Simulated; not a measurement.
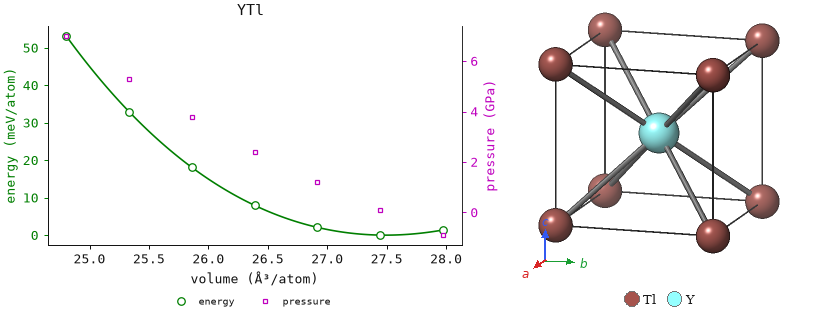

The picture above shows the energy and pressure against volume for YTl, space group Pm-3m (No. 221). The conventional cell is drawn beside the plot.

Starting cell:
```
Tl Y
1.0
     3.75100    0.00000    0.00000
     0.00000    3.75100    0.00000
     0.00000    0.00000    3.75100
Tl Y
1 1
Direct
  0.00000 0.00000 0.00000
  0.50000 0.50000 0.50000
```

Computed with an electronic-structure code: all-electron LAPW DFT, no spin polarisation; energies at scaled volumes of the given cell, shape and fractions fixed, counted from the fit's minimum, third-order Birch-Murnaghan fit. Level: PBE.

- k mesh: 7×7×7
- occupations: Fermi–Dirac
- smearing width: 0.05 eV
- potentials: all electron LAPW, scalar relativistic
- program settings: basis error eV/atom 0.0005

Question: Give the fitted equation-of-state parameters.

Answer: A third-order Birch–Murnaghan fit gives V0 = 27.49 Å³/atom, B0 = 53.5 GPa and B′ = 4.6.

Question: Read off the course of the pressure.

Answer: It falls from 6.99 GPa at volume 24.80 Å³/atom to −0.90 GPa at 27.97 Å³/atom, and changes sign near 27.49 Å³/atom.

Keep in mind: spin-orbit coupling left out, heavy elements.

Time and hardware: the PBE equation of state behind this (2 atoms in its input) took 60 s of wall time on one thread of Arm Neoverse V2. The host was shared, so the time is rough. The program was a development build.
